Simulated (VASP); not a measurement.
# ZnS (F-43m) under biaxial strain in the (110) plane, part 2 of 2

Wanted: the response of ZnS to biaxial strain in the (110) plane, as a table, with a fit that predicts a row left out.

VASP 6.6.1, plane waves and PAW; the level of theory is named at each step.

So far. Step 5 (Band edges, r2SCAN with spin-orbit coupling): The run ends at a pressure of 4.61 GPa, with forces up to 0.0048 eV/Å.

**6. The table**

Runs beyond LDA use the data sets made with LDA; this shifts their levels slightly, and their total energies have another zero (at TB-mBJ, which has no energy functional, they mean nothing).

The other members went through these steps as far as the tables show, with the same cutoff and, step by step, the same mesh; 47 runs are not shown. The session took 6.4 core hours (wall time by ranks) on a shared machine.

```csv
in-plane strain (%),strain along the normal (%),"in-plane stress, tension positive (GPa)",energy above the unstrained row (meV/atom),"gap on the mesh, LDA (eV)"
-2.000,1.636,-3.196,7.707,2.150
-1.500,1.203,-2.386,4.380,2.157
-1.000,0.792,-1.573,1.990,2.158
-0.500,0.381,-0.775,0.530,2.157
0,-0.016,0.021,0.000,2.150
0.500,-0.411,0.801,0.396,2.089
1.000,-0.785,1.582,1.694,2.026
1.500,-1.135,2.359,3.902,1.961
2.000,-1.480,3.113,6.997,1.894
```

Slopes at zero strain, from cubics through all rows: strain ratio -0.788, stress over strain 158 GPa.

Band edges at TB-mBJ with spin-orbit coupling, counted from the valence-band top at Γ, spin-orbit pairs averaged, with one row partly withheld:

```csv
in-plane strain (%),gap (eV),conduction band at Γ (eV),Δ or X valley along z (eV),Δ or X valley along x (eV),L valley along [111] (eV),L valley along [-111] (eV),second valence level below the top (eV),third valence level below the top (eV)
-2.000,3.882,3.882,4.070,4.259,4.871,4.568,0.055,0.209
-1.500,3.892,3.892,4.166,4.291,4.847,4.627,0.042,0.159
-1.000,3.896,3.896,4.250,4.322,4.823,4.680,0.031,0.112
-0.500,3.897,3.897,4.323,4.352,4.799,4.731,0.020,0.068
0,3.892,3.893,4.381,4.380,4.775,4.776,0.000,0.040
0.500,3.843,3.843,4.383,4.366,4.710,4.777,0.039,0.071
1.000,3.786,3.786,4.370,4.347,4.642,4.771,0.080,0.113
1.500,?,?,4.348,4.328,4.576,4.759,0.121,0.156
2.000,3.663,3.663,4.318,4.308,4.510,4.744,0.163,0.201
```

Conduction masses, in electron masses:

```csv
in-plane strain (%),"conduction mass at Γ, along the axis","conduction mass at Γ, across it"
-2.000,0.246,0.304
-1.500,0.247,0.289
-1.000,0.252,0.281
-0.500,0.259,0.269
0,0.261,0.261
0.500,0.274,0.262
1.000,0.277,0.255
1.500,0.287,0.249
2.000,0.293,0.245
```

Band edges at r2SCAN with spin-orbit coupling, counted from the valence-band top at Γ, spin-orbit pairs averaged:

```csv
in-plane strain (%),gap (eV),conduction band at Γ (eV),Δ or X valley along z (eV),Δ or X valley along x (eV),L valley along [111] (eV),L valley along [-111] (eV),second valence level below the top (eV),third valence level below the top (eV)
-2.000,2.945,2.945,3.243,3.471,4.044,3.695,0.062,0.226
-1.500,2.950,2.950,3.349,3.498,4.010,3.756,0.048,0.173
-1.000,2.950,2.950,3.439,3.524,3.976,3.811,0.037,0.125
-0.500,2.944,2.944,3.514,3.548,3.942,3.863,0.024,0.082
0,2.933,2.933,3.571,3.571,3.907,3.908,0.001,0.055
0.500,2.879,2.879,3.572,3.553,3.834,3.911,0.040,0.086
1.000,2.816,2.816,3.554,3.531,3.757,3.905,0.084,0.128
1.500,2.750,2.750,3.526,3.509,3.682,3.893,0.127,0.172
2.000,2.680,2.680,3.487,3.486,3.607,3.877,0.172,0.218
```

Conduction masses, in electron masses:

```csv
in-plane strain (%),"conduction mass at Γ, along the axis","conduction mass at Γ, across it"
-2.000,0.185,0.230
-1.500,0.188,0.221
-1.000,0.193,0.215
-0.500,0.197,0.207
0,0.202,0.201
0.500,0.206,0.196
1.000,0.209,0.190
1.500,0.214,0.185
2.000,0.217,0.180
```

**7. Working out the slope**

The quantity to fit is the conduction level at Γ above the mean of the three top valence levels at TB-mBJ with spin-orbit coupling: 3.970, 3.959, 3.944, 3.927, 3.906, 3.880, 3.850, 3.784 eV in the rows shown.

A least-squares parabola through the 8 rows shown, with e the strain in %: E = − 0.007005 e² − 0.04664 e + 3.905 (eV), r.m.s. residual 5.5e-4 eV.

At e = 1.5 this predicts 3.8192 eV.

**8. Checking the prediction**

The calculation gives 3.8183 eV, so the prediction is 0.0009 eV too high, within twice the residual of the fit.

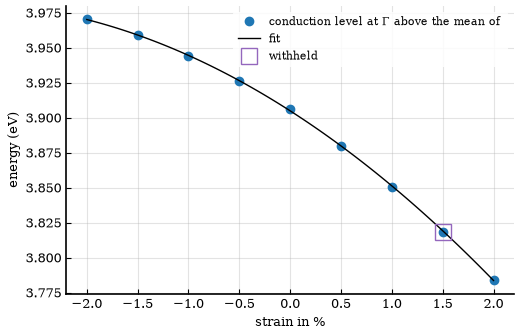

The rows, the fit and the withheld row.

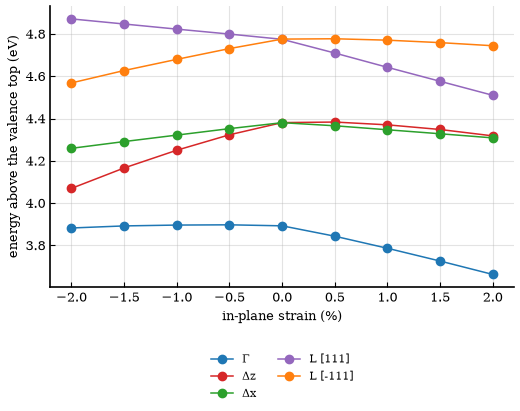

Conduction valleys at TB-mBJ with spin-orbit coupling.

**9. Outcome**

| Property | Result |
| --- | --- |
| ratio of normal to in-plane strain | -0.788 |
| biaxial modulus | 158 GPa |
| gap of the unstrained cell, TB-mBJ with spin-orbit coupling | 3.89 eV |
| gap of the unstrained cell, r2SCAN with spin-orbit coupling | 2.93 eV |
| slope at zero strain of the conduction level at Γ above the mean of the three top valence levels, TB-mBJ with spin-orbit coupling | -47 meV per % |
| error of the predicted row | 0.9 meV |

As a check, the curvature of the energy gives 159 GPa for the same modulus (energy per volume = M × strain²), 0 % from the slope of the stress. At TB-mBJ with spin-orbit coupling the lowest conduction valley is Γ throughout, and the gap runs between 3.66 and 3.90 eV. At r2SCAN with spin-orbit coupling the lowest conduction valley is Γ throughout, and the gap runs between 2.68 and 2.95 eV. Hole masses are left out throughout, since the top bands are degenerate or cross in many series; of conduction masses, those of the Γ, L and (for Si and Ge under (001) strain) Δ valleys are kept where they change by under an eighth between rows. A measured gap of unstrained ZnS is 3.85 eV (arxiv:0911.5022, direct gap E0 at Gamma, 19 K); the static gaps here belong to the lattice relaxed at LDA. TB-mBJ is a potential fitted for gaps; it has no energy functional, so its total energies and forces mean nothing, and its bands tend to come out too narrow. r2SCAN opens gaps somewhat over GGA but leaves them below measured values as a rule. Δ or X levels are the lowest on their line, refined by a parabola unless they lie at X; the gap is read from all points sampled and can differ from the lowest valley by some meV, or by tens of meV where strain moves the valence top off Γ. Temperature, zero-point motion and excitons are left out.

Wall times in the study that this comes from, which may hold more runs than are used here (VASP, ZnS, 2 atoms, cutoff 450 eV), on shared hosts:

| run | level | k-mesh | hardware | runs | wall time |
| --- | --- | --- | --- | --- | --- |
| cell relaxation | LDA | 10×10×10 | 12 MPI ranks of Intel Xeon 6975P-C (Granite Rapids) | 2 | 2.6 to 5.2 s each |
| relaxation of atoms | LDA | 10×10×10 | 3 MPI ranks of Intel Xeon 6975P-C (Granite Rapids) | 30 | 5 to 28 s each |
| SCF and bands | TB-mBJ, spin-orbit | 8×8×8 | 3 MPI ranks of Intel Xeon 6975P-C (Granite Rapids) | 9 | 4.5 to 6.7 min each |
| SCF and bands | r2SCAN, spin-orbit | 8×8×8 | 3 MPI ranks of Intel Xeon 6975P-C (Granite Rapids) | 9 | 5.8 to 7.5 min each |

[Lines on the potential files, build, host, timing and source positions are cut from VASP's logs without a mark.]

[Logs are printed without paths, hosts, clocks, repeated set-up lines and the standing remarks that a program may print on its own settings, such as how far it seeks lower states.]

[Hosts, paths, dates, database ids (printed as entryN), source tags and the programs' standing remarks are cut or masked in the printed files.]

[In band tables of VASP the shares of atoms and orbitals are scaled to a sum of 1 inside the atoms' spheres.]
